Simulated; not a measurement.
# A hop: V_S in Al₂ZnS₄

An S vacancy in Al₂ZnS₄ (Fd3̄m), in a supercell of 56 atoms with charge +2. A path for an S atom between two relaxed sites was found by the nudged elastic band method with five images, the highest of which climbs to the saddle (PBEsol). Points are images; the line only guides the eye.

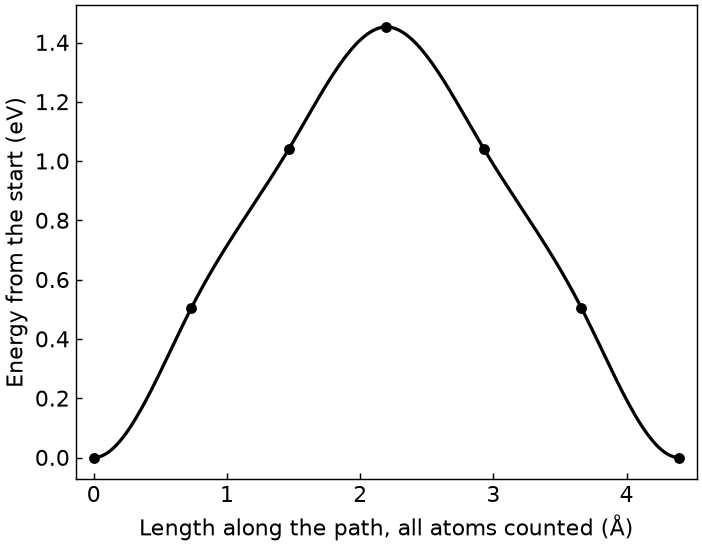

The barrier is 1.45 eV, the same both ways to within 0.01 eV. At the highest image the moving S atom is 2.25 Å from its nearest neighbour, an Al atom, against 2.31 Å from a Zn atom at the start. With an assumed attempt frequency of 10¹³ per second, that means about 0.023 hops per second at 500 K. Charged cells stand in a uniform background. Whether Al₂ZnS₄ takes this structure at room conditions isn't tested here.

Values given without a source come from calculations.

Measured cost: 13 min on 4 threads of AMD EPYC 7R43 (Zen 3), shared host (nudged elastic band, PBEsol, Al16Zn8S31, 55 atoms, charge +2, k-mesh 1×1×1, cutoff 420 eV).
